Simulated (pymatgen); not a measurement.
# X-ray and neutron powder patterns of TiMn₂O₄

TiMn₂O₄ in the cubic space group Fd3̄m, with a = 8.679 Å. Both patterns were computed from this one structure by kinematic theory, for Cu Kα radiation (1.5418 Å) and neutrons of 2.0775 Å (nuclear scattering alone). The axis d doesn’t depend on the wavelength, so lines of the same planes stand at the same place.

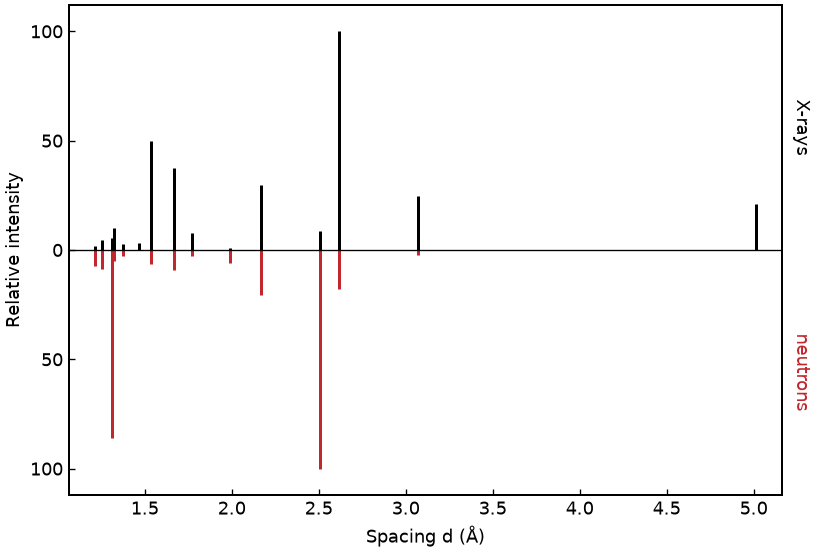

In the range that both cover, (311) (d = 2.617 Å) is the strongest line with X-rays and (222) (d = 2.505 Å) with neutrons. (222) goes from 9 % with X-rays to 100 % with neutrons. (311) goes from 100 % with X-rays to 18 % with neutrons. X-rays scatter from electrons, so Mn with 25 of them outweighs O with 8, and the atoms' scattering falls off towards small d. Neutrons scatter from nuclei, without such a fall-off, and with scattering lengths that have nothing to do with the number of electrons: −3.7 fm for Mn, −3.4 fm for Ti and 5.8 fm for O. The negative sign of Mn and Ti means a phase opposite to that of the other nuclei. The X-ray pattern was computed with the atoms at rest, the neutron pattern with B factors of 0.8 to 1.2 Å². Both patterns are scaled to their strongest line in the range shown; lines under about 1 % are missing.

Measured cost of the runs behind these results (pymatgen, TiMn2O4), all on 1 thread of Arm Neoverse V1, shared host:

| run | wall time |
| --- | --- |
| X-ray powder pattern | 1.6 s |
| neutron powder pattern | 1.5 s |
